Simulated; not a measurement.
# ZnF₂: electron bands

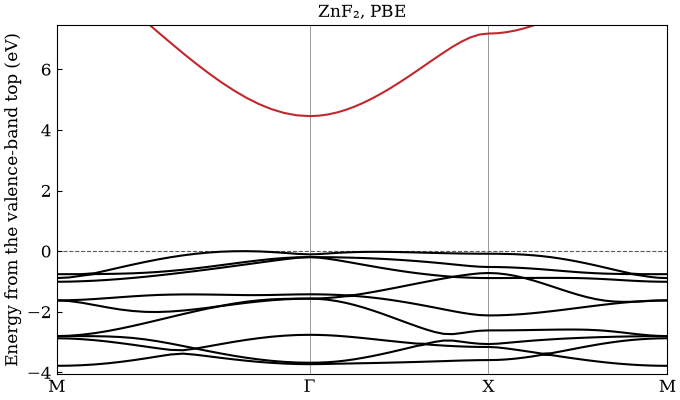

A single layer of ZnF₂ with a square cell, 1.8 Å from its lowest to its highest nuclei, with a = 3.406 Å in the plane. The bands below were taken from a PBE calculation by the program (a plane-wave cutoff of 420 eV and 7 × 7 × 1 k-points). Zero is the top of the valence band.

On the lines shown, the highest filled state is between Γ and M (about 25 % of the way from Γ), the lowest empty one at Γ. That makes an indirect gap of 4.46 eV. Vertical transitions start at 4.56 eV, at Γ. The top valence bands (9 of them) reach down to −3.8 eV. Gaps from PBE tend to fall short of measured ones, often by a third or more.

Cost of the run (SCF and bands, PBE, ZnF2, 3 atoms, k-mesh 7×7×1, cutoff 420 eV): 2.5 s of wall time on 4 threads of AMD EPYC 7B13 (Zen 3), shared host.
